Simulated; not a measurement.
# ThTeO seen along its three axes

ThTeO in the tetragonal space group P4/nmm, a = 4.136 Å and c = 7.710 Å. The picture shows the structure after relaxing cell and atoms with PBE.

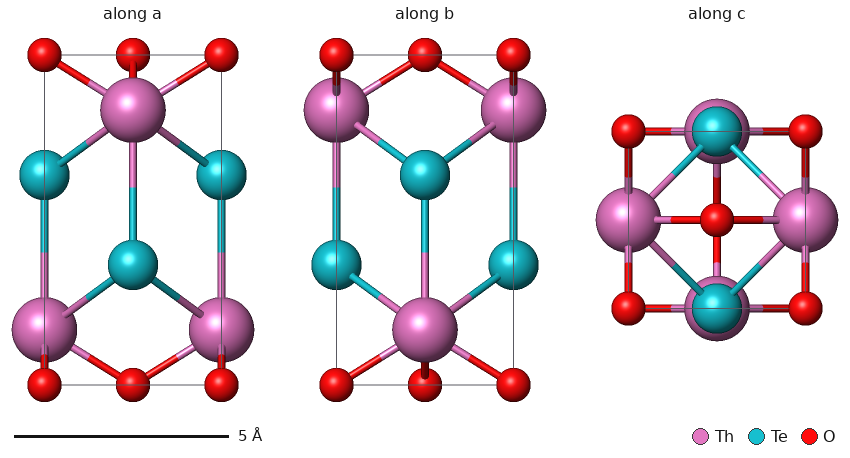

Down c the outline of the cell is a square, 4.14 Å on a side. The other two views show the cell's height c = 7.71 Å.

Atoms that lie behind one another merge in such a view: the 18 balls drawn show at 12 places down a, 12 places down b and 9 places down c.

The run (cell relaxation, PBE, ThTeO, 6 atoms, k-mesh 7×7×4, cutoff 420 eV) took 97 s on 2 threads of Arm Neoverse N1, shared host.
